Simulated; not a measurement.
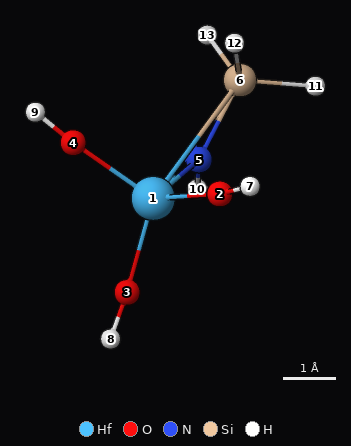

*The input geometry (ball-and-stick view, seen at a tilt; atoms are numbered from 1 in the order of the input). Sticks mark near contacts.*

Single-point calculation, with input and output: HfSiNH7O3

The run: single-point calculation of HfSiNH7O3 ((OH)3Hf-NH-SiH3). Method and program: RKS LC-wPBE/def2-mTZVP.

The geometry comes from this level: PBE0-D4/def2-SVP. Figures and captions count atoms from 1; the log counts them from 0 in places.

### Output
```
Functional definition: LC-wPBE
  name "LC-wPBE"
  cite "Vydrov & Scuseria, J. Chem. Phys. 125, 234109 (2006) doi:10.1063/1.2409292"
  cite "Heyd & Scuseria, J. Chem. Phys. 120, 7274 (2004) doi:10.1063/1.1668634"
  cite "Ernzerhof & Perdew, J. Chem. Phys. 109, 3313 (1998) doi:10.1063/1.476928"
  cite "Perdew, Burke & Ernzerhof, Phys. Rev. Lett. 77, 3865 (1996) doi:10.1103/PhysRevLett.77.3865"
  parent pbe
  parameter omega = 0.4/bohr
  exchange = pbe_x_sr(omega) + exact_x_lr(omega)
  correlation = pbe_c
1444 factors; their error is unknown
632 factors; integrals over basis functions are off by at most 1.4e-5 eV
mean field evaluation 1: about -16914.7838 eV, gradient 1.0e2 eV
mean field evaluation 2: about -16907.7745 eV, gradient 1.2e2 eV
mean field evaluation 4: about -16932.3014 eV, gradient 3.9e0 eV
mean field evaluation 8: about -16932.3251 eV, gradient 2.8e-2 eV
mean field evaluation 16: about -16932.3030 eV, gradient 3.9e-5 eV
mean field -16932.30304109 eV, -622.2506596329 hartree, gradient 3.9e-5 eV, S^2 0.000000; 0 other end points of the search recorded, 0 dependent functions left out
the calculation of the forces begins
reference -16932.30304110 eV, -622.2506596333 hartree; 32, 32 occupied and 138, 138 virtual orbitals, 1444 factors
Total energy: -16932.30304110 eV, -622.2506596333 hartree
Atom 0 at     0.747171     0.659907     0.545030 Å, force    -0.039131    -0.075886    -0.038741 eV/Å
Atom 1 at    -0.623733     1.569714     1.552863 Å, force     0.007423     0.060450    -0.030754 eV/Å
Atom 2 at     2.071784     1.868352    -0.171066 Å, force     0.003947    -0.012333    -0.127599 eV/Å
Atom 3 at     1.555841    -0.708696     1.639303 Å, force     0.035362     0.047114     0.034984 eV/Å
Atom 4 at    -0.126384    -0.219783    -1.107305 Å, force    -0.182879    -0.182579    -0.263422 eV/Å
Atom 5 at    -1.491004    -1.288354    -1.129348 Å, force     0.026658     0.026233     0.052379 eV/Å
Atom 6 at    -1.306474     1.921978     2.117441 Å, force    -0.028970    -0.014231     0.046455 eV/Å
Atom 7 at     2.754904     2.527669    -0.268611 Å, force     0.022444     0.033208     0.078635 eV/Å
Atom 8 at     1.903390    -1.430368     2.156098 Å, force    -0.003709    -0.052221     0.007559 eV/Å
Atom 9 at     0.275003    -0.029802    -2.025589 Å, force    -0.078229    -0.011078     0.259431 eV/Å
Atom 10 at    -2.670161    -0.743291    -1.880715 Å, force     0.215951    -0.087548     0.118053 eV/Å
Atom 11 at    -1.905222    -1.495595     0.295184 Å, force     0.061582     0.032708    -0.222789 eV/Å
Atom 12 at    -1.185105    -2.631732    -1.723305 Å, force    -0.040449     0.236164     0.085807 eV/Å
Dipole moment:     0.261920     0.200419     0.188317 e Å
```

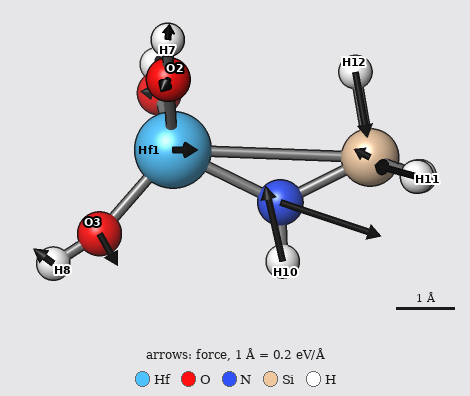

*Forces on the atoms as black arrows (ball-and-stick view, seen on its broad side; atoms are numbered from 1 in the order of the input).*

The largest act on N5 (0.37 eV/Å); H10 (0.27 eV/Å); H11 (0.26 eV/Å); H13 (0.25 eV/Å), among others. The geometry is not a stationary point of this energy.

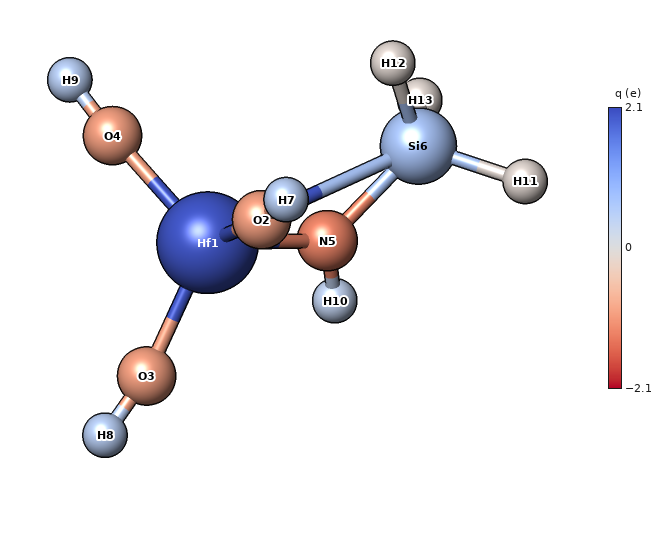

*Mulliken charges, as the colour of each atom (ball-and-stick view, seen at a tilt; atoms are numbered from 1 in the order of the input).*

By element: Hf +1.98, O −0.97 to −0.96, N −1.23, Si +0.66 and H −0.11 to +0.49 e.

This output came from the following input.

### The input
```yaml
crystal:
  periodic: [false, false, false]
  atoms:
    - {symbol: Hf, position_ang: [0.747171, 0.659907, 0.545030]}
    - {symbol: O, position_ang: [-0.623733, 1.569714, 1.552863]}
    - {symbol: O, position_ang: [2.071784, 1.868352, -0.171066]}
    - {symbol: O, position_ang: [1.555841, -0.708696, 1.639303]}
    - {symbol: N, position_ang: [-0.126384, -0.219783, -1.107305]}
    - {symbol: Si, position_ang: [-1.491004, -1.288354, -1.129348]}
    - {symbol: H, position_ang: [-1.306474, 1.921978, 2.117441]}
    - {symbol: H, position_ang: [2.754904, 2.527669, -0.268611]}
    - {symbol: H, position_ang: [1.903390, -1.430368, 2.156098]}
    - {symbol: H, position_ang: [0.275003, -0.029802, -2.025589]}
    - {symbol: H, position_ang: [-2.670161, -0.743291, -1.880715]}
    - {symbol: H, position_ang: [-1.905222, -1.495595, 0.295184]}
    - {symbol: H, position_ang: [-1.185105, -2.631732, -1.723305]}
basis:
  gaussian: {orbitals: def2-mTZVP, final_grid: {core_spheres: 20, valence_spheres: 16, degree: 47}}
hamiltonian: {xc: {name: LC-wPBE}}
output: {forces: true}
```

Launched with:
```bash
dft run in.yaml --threads 4 --pin off --events-out ev --progress --plain --max-ram 8704MiB
```

### Summary

```json
{"quantity": "outcome", "value": "converged"}
{"quantity": "total energy", "value": "−16932.3030 eV"}
{"quantity": "SCF solution under orbital rotations", "value": "stable"}
{"quantity": "largest force (length of the vector)", "value": "0.369 eV/Å"}
{"quantity": "dipole moment", "value": "1.82 D"}
{"quantity": "hardware", "value": "4 threads of Intel Xeon @ 2.50GHz, 11 GiB of memory available, shared host"}
{"quantity": "wall time", "value": "5.5 s (CPU time 20 s)"}
{"quantity": "peak memory", "value": "0.43 GiB"}
```
